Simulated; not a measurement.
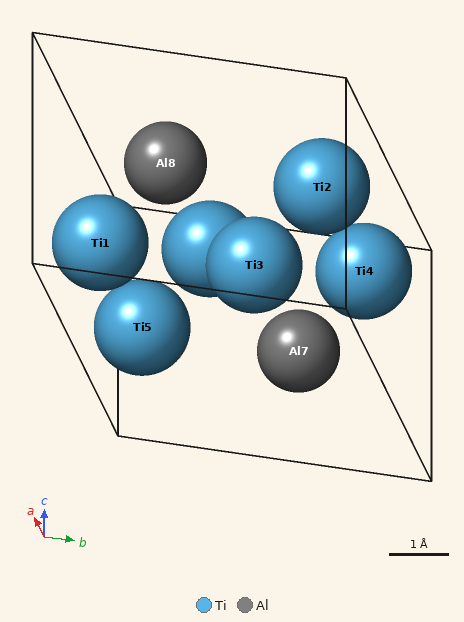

Fig. 1: The structure (spheres-only view of the cell of the calculation, seen at an oblique angle; atoms are numbered from 1 in the order of the input). An atom can appear more than once, as a periodic image.

Run report: Ti₃Al, single-point calculation

Ti₃Al (P6₃/mmc, 8 atoms in the cell), computed with DFT LDA, scalar-relativistic, plane waves, PAW, PAW set soft_1, no spin polarisation.

The structure derives from an entry of the Crystallography Open Database. Figures and captions count atoms from 1; the log counts them from 0 in places.

**The input**
```yaml
crystal:
  lattice:
    - [5.5595, 0.0, 0.0]
    - [-2.77975, 4.8146682323, 0.0]
    - [0.0, 0.0, 4.7492]
  atoms:
    - { symbol: Ti, position: [0.8302530221, 0.1697469779, 0.25] }
    - { symbol: Ti, position: [0.6605060441, 0.8302530221, 0.75] }
    - { symbol: Ti, position: [0.8302530221, 0.6605060441, 0.25] }
    - { symbol: Ti, position: [0.1697469779, 0.8302530221, 0.75] }
    - { symbol: Ti, position: [0.3394939559, 0.1697469779, 0.25] }
    - { symbol: Ti, position: [0.1697469779, 0.3394939559, 0.75] }
    - { symbol: Al, position: [0.3333333333, 0.6666666667, 0.25] }
    - { symbol: Al, position: [0.6666666667, 0.3333333333, 0.75] }
basis:
  ecutwfc: 520.0
kpoints:
  mp_grid: { grid: [9, 9, 10] }
hamiltonian:
  xc: lda
  pseudopotentials: { kind: paw, paw: { folder: soft_1 } }
scf:
  occupations: { method: gaussian, width: 0.15 }
output:
  forces: true
  stress: true
  eigenvalues: true
  write_density: true
  write_potential: true
  elf: true
  volumetric_format: npy
```

Run as:
```bash
dft run input.yaml --threads 4 --pin off --max-ram 8192MiB --backend cpu --events-out ev --progress --plain --runs-dir out
```

**What the program printed**
```
Warning: [file] the record states the generating functional pbe (its physics header spells it `PBE`), which answers neither for hamiltonian.xc's functional nor for the lda family's — results may be inconsistent (PPs are generated against a specific XC)
Warning: [file] the record states the generating functional pbe (its physics header spells it `PBE`), which answers neither for hamiltonian.xc's functional nor for the lda family's — results may be inconsistent (PPs are generated against a specific XC)
Engine: dft, aarch64-unknown-linux-gnu
Pseudopotentials: kind: paw
Pseudopotential: Ti, paw, valence charge 12, recommended cutoff 420 eV (normal), [file]
Pseudopotential: Al, paw, valence charge 3, recommended cutoff 420 eV (normal), [file]
Functional definition: SPW92
  exchange = slater_x
  correlation = pw_c
Crystal: 8 atoms, lattice volume = 127.123 Å³
Basis set: ecut = 520 eV, 3479 PW (Γ)
Bands: 47, of which v1, the nominal top of the filled ones, is band 39 counted from 1 (38 counted from 0)
Symmetry: 24 space group operations
Space group: P63/mmc (ITA 194), of the structure as read, at distance tolerance 5.0e-5 Å
k-points: 72 of 810
Non-local potential: Ti, projectors of the file, l = 0: 3, l = 1: 2, l = 2: 3, l = 3: 1
Non-local potential: Al, projectors of the file, l = 0: 2, l = 1: 2, l = 2: 1
PAW form: soft (Blöchl's): semilocal exchange-correlation on the pseudo side does not see the compensation charge
PAW frozen core: Ti, regenerated for the run's functional, and the local potential with it (the file was generated under x = pbe(κ = 0.804, μ = 0.2195149727645171), c = pbe(β = 0.06672455060314922))
PAW frozen core: Al, regenerated for the run's functional, and the local potential with it (the file was generated under x = pbe(κ = 0.804, μ = 0.2195149727645171), c = pbe(β = 0.06672455060314922))
PAW one-centre angular grid: Ti, 590 points (default); XC on 64 Gauss nodes
PAW one-centre angular grid: Al, 110 points (default); XC on 64 Gauss nodes
Initial density: superposition of atomic densities (chi_scale 0.1, normalization cell, long waves kept (reshape's long-wave potential 0.00 eV rms))
Initial wavefunctions: pseudopotential atomic-orbital guess
Functional: x = slater, c = lda
SCF iter   1: F=—  HF=-15731.068254 eV  |F-HF|=—  |Δ(HF+E_count)|=         —  Δρ=5.13e-2  dr2=3.21e0  ethr=3.10e-3  ⟨swp⟩=6.9  Hψ=12145  notcnv=0
preconditioner: auto → Kerker (q_TF=auto, 2.515 Å⁻¹)  [metal: Δε(μ)=0.008 eV  Ē_g=3.231 eV  σ=0.150 eV  W_gap=0.03  n_scr=26 (ndim 8)  ℏωp=18.0 eV  f_vac=0.000  D(μ)=5.03/eV (n_scr^D=46)]
SCF iter   2: F=—  HF=-15730.126737 eV  |F-HF|=—  |Δ(HF+E_count)|=   9.42e-1  Δρ=2.26e-2  dr2=6.63e-1  ethr=3.10e-3  ⟨swp⟩=2.5  Hψ=5343  notcnv=0  defer=61
SCF iter   3: F=—  HF=-15729.886987 eV  |F-HF|=—  |Δ(HF+E_count)|=   2.40e-1  Δρ=5.92e-3  dr2=6.31e-2  ethr=8.50e-4  ⟨swp⟩=2.1  Hψ=4682  notcnv=0  defer=61
SCF iter   4: F=—  HF=-15729.864944 eV  |F-HF|=—  |Δ(HF+E_count)|=   2.20e-2  Δρ=1.11e-3  dr2=3.05e-3  ethr=8.09e-5  ⟨swp⟩=2.0  Hψ=4907  notcnv=0  defer=61
SCF iter   5: F=—  HF=-15729.863739 eV  |F-HF|=—  |Δ(HF+E_count)|=   1.20e-3  Δρ=2.30e-4  dr2=4.00e-5  ethr=3.91e-6  ⟨swp⟩=2.0  Hψ=4355  notcnv=0  defer=61
SCF iter   6: F=—  HF=-15729.863816 eV  |F-HF|=—  |Δ(HF+E_count)|=   7.62e-5  Δρ=5.87e-5  dr2=2.65e-6  ethr=5.13e-8  ⟨swp⟩=2.0  Hψ=4537  notcnv=0  defer=61
SCF iter   7: F=—  HF=-15729.863815 eV  |F-HF|=—  |Δ(HF+E_count)|=   8.68e-7  Δρ=1.25e-5  dr2=1.51e-7  ethr=3.40e-9  ⟨swp⟩=3.0  Hψ=6612  notcnv=0  defer=61
SCF iter   8: F=-15729.863815 eV  HF=-15729.863815 eV  |F-HF|=1.34e-9  |Δ(HF+E_count)|=   3.57e-8  Δρ=1.80e-6  dr2=2.86e-9  ethr=1.28e-10  ⟨swp⟩=13.0  Hψ=20179  notcnv=0
SCF 1 converged in 8 iterations: F = -15729.863815 eV  dr2 = 2.86e-9
  greatest PAW one-centre occupation: 0.998 electrons in one spin orbital (limit 2), on the Ti atom at site 4 (counted from 0), in its partial waves of l = 0
```

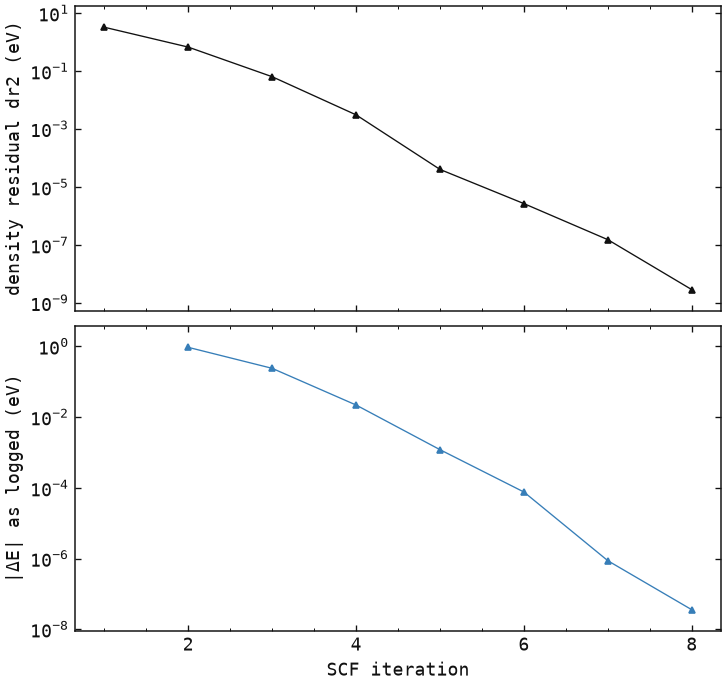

Fig. 2: Convergence of the self-consistent field: density residual dr2 and size of the energy change against the SCF iteration. The residual falls at every step.

```
SCF converged after 8 iterations
Free energy (F): -15729.863815 eV
Harris-Foulkes:  -15729.863815 eV  (|F-HF|=1.34e-9)
Internal energy: -15729.803984 eV  (E = F + TS)
E sigma→0 (E₀):  -15729.833899 eV
Entropy (-TS):   -0.059831 eV (-7.479 meV/atom)
Fermi energy:    12.503574 eV
--- Per-component energies (eV) ---
  E_band       = -924.127480
  E_kinetic    = 1742.013720
  E_local      = -5855.644240  (includes V_loc(G=0)·N_el)
  E_nonlocal   = 414.531108
  E_hartree    = 2384.510869
  E_xc         = -768.889807
  E_vxc        = -933.460300  (∫ρ·V_xc dr)
  E_paw        = -6856.367278  (= ΣΔE_a)
  E_vpaw       = -1060.589513  (= ΣTr[D̂ρ^β])
  E_aug_tail   = -0.000167  (compensation charges beyond the density's cutoff)
  E_ewald      = -6792.025325
  E_core_change = 2.067137  (= ΣΔE_core)
  E_smearing   = -0.059831  (= −TS)
  E_closure    = -0.000000  (closes the sum)
  Σ components = -15729.863815   (vs F -15729.863815, Δ=0.00e0)
--- Forces (eV/Å), atoms counted from 1 ---
  atom   1  Ti     0.00444675    -0.00256733     0.00000000
  atom   2  Ti     0.00444675     0.00256733    -0.00000000
  atom   3  Ti     0.00000000     0.00513466     0.00000000
  atom   4  Ti    -0.00444675     0.00256733     0.00000000
  atom   5  Ti    -0.00444675    -0.00256733     0.00000000
  atom   6  Ti    -0.00000000    -0.00513466     0.00000000
  atom   7  Al    -0.00000000     0.00000000    -0.00000000
  atom   8  Al     0.00000000    -0.00000000     0.00000000
  max |Σ_I F_I| component: 9.83e-18 eV/Å
--- Stress (GPa, compression-positive) ---
        0.527231       0.000000       0.000000
        0.000000       0.527231       0.000000
        0.000000       0.000000      -8.256999
  P = ⅓ Tr σ = -2.4008 GPa (-24.008 kbar)
--- Band table (eV; the first three rows and the last of 72) ---
  k-point 0: bands = ["-43.4112", "-43.3139", "-43.2752", "-43.2752", "-43.2290", "-43.2290", "-20.3446", "-20.2507", "-20.2207", "-20.1099", "-20.1099", "-20.0606", "-20.0606", "-20.0134", "-20.0134", "-19.7997", "-19.7710", "-19.7710", "-19.7288", "-19.6416", "-19.5560", "-19.5560", "-19.5553", "-19.5553", "4.7533", "7.4565", "9.9093", "10.1564", "10.4592", "10.4592", "10.4947", "10.6820", "10.6820", "11.2672", "11.2672", "11.4462", "11.4462", "11.8528", "11.9060", "12.6356", "13.2166", "13.2166", "13.2856", "13.2856", "13.5218", "14.6099", "14.6407"]
  k-point 1: bands = ["-43.4088", "-43.3163", "-43.2740", "-43.2740", "-43.2301", "-43.2301", "-20.3431", "-20.2631", "-20.1989", "-20.1291", "-20.1291", "-20.0702", "-20.0702", "-19.9865", "-19.9865", "-19.7958", "-19.7684", "-19.7684", "-19.7404", "-19.6456", "-19.5563", "-19.5563", "-19.5554", "-19.5554", "4.8241", "7.4036", "10.0097", "10.0456", "10.3552", "10.4851", "10.4851", "10.6698", "10.6698", "11.3020", "11.3020", "11.4561", "11.4561", "11.8302", "11.9280", "12.8154", "13.2465", "13.2465", "13.2622", "13.2622", "13.5747", "14.4879", "14.6414"]
  k-point 2: bands = ["-43.4020", "-43.3233", "-43.2708", "-43.2708", "-43.2334", "-43.2334", "-20.3389", "-20.2787", "-20.1585", "-20.1585", "-20.1560", "-20.0948", "-20.0948", "-19.9354", "-19.9354", "-19.7848", "-19.7739", "-19.7638", "-19.7638", "-19.6569", "-19.5569", "-19.5569", "-19.5557", "-19.5557", "5.0313", "7.2552", "9.7834", "9.9062", "10.4119", "10.5448", "10.5448", "10.6414", "10.6414", "11.4022", "11.4022", "11.5016", "11.5016", "11.8198", "11.9684", "13.1430", "13.1430", "13.2078", "13.3570", "13.3570", "13.7311", "14.1554", "14.6257"]
  k-point 71: bands = ["-43.3192", "-43.3192", "-43.2962", "-43.2962", "-43.2522", "-43.2522", "-20.1466", "-20.1466", "-20.1059", "-20.1059", "-20.0611", "-20.0611", "-19.9355", "-19.9355", "-19.9164", "-19.9164", "-19.8305", "-19.8305", "-19.7545", "-19.7545", "-19.7103", "-19.7103", "-19.6213", "-19.6213", "7.2332", "7.2332", "8.7294", "8.7294", "9.5715", "9.5715", "10.9883", "10.9883", "11.3785", "11.3785", "12.0599", "12.0599", "12.1320", "12.1320", "12.3778", "12.3778", "12.9975", "12.9975", "13.4026", "13.4026", "13.6248", "13.6248", "13.9237"]
```

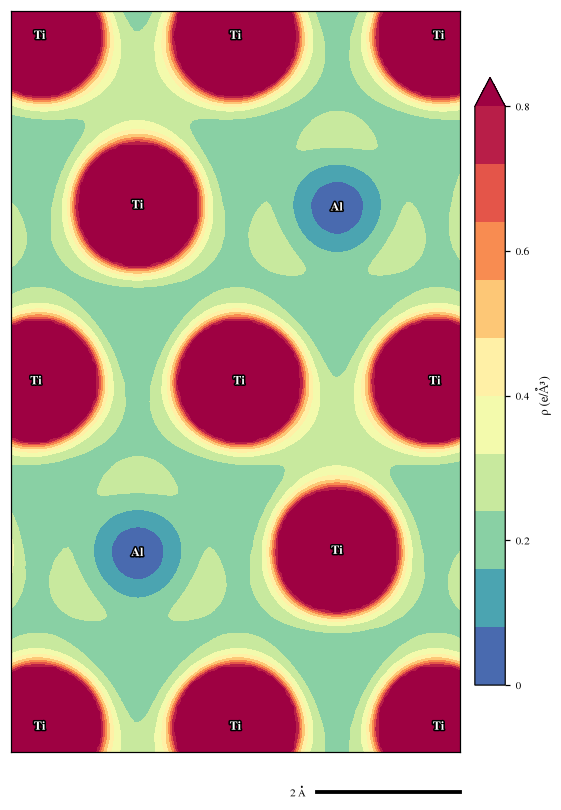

Fig. 3: Valence electron density on the (001) plane of the conventional cell. Atoms in the plane: Ti and Al. Ti–Ti (2.73 Å): ρ at the midpoint is about 0.24 e/Å³. Ti–Al (2.78 Å): ρ at the midpoint is about 0.22 e/Å³. Ti–Ti (2.83 Å): ρ is about 0.21 e/Å³ halfway. Away from the nuclei the density in this plane falls to 0.16 e/Å³ at its lowest. Core electrons are frozen (PAW), so the fields are smoothed inside the atomic spheres.

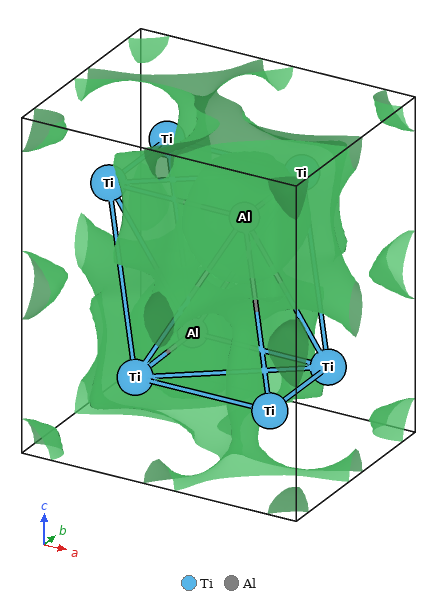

Fig. 4: Isosurface of the electron localisation function at 0.55 (green), seen slightly off an axis. Core shells and regions of very low density are left out. Sticks mark near contacts. The outline is the cell set on symmetry axes. Along the contacts the grid gives the following. Ti–Ti (2.73 Å): the ELF is about 0.25 at the midpoint (no shared electron pair).

**Summary**

```csv
quantity,value
outcome,converged
space group (tolerance 0.01 Å),P6₃/mmc (194)
electrons treated,78
free energy,−15729.8638 eV
Fermi energy,12.504 eV
gap on the k-point mesh,none (metallic)
pressure,−2.40 GPa
largest force (length of the vector),0.005 eV/Å
hardware,"4 threads of Arm Neoverse V2, 24 GiB of memory available, shared host"
wall time,13 s (CPU time 48 s)
peak memory,0.73 GiB
```

**Notes**

Warnings of the run: the PAW datasets were made with another functional.
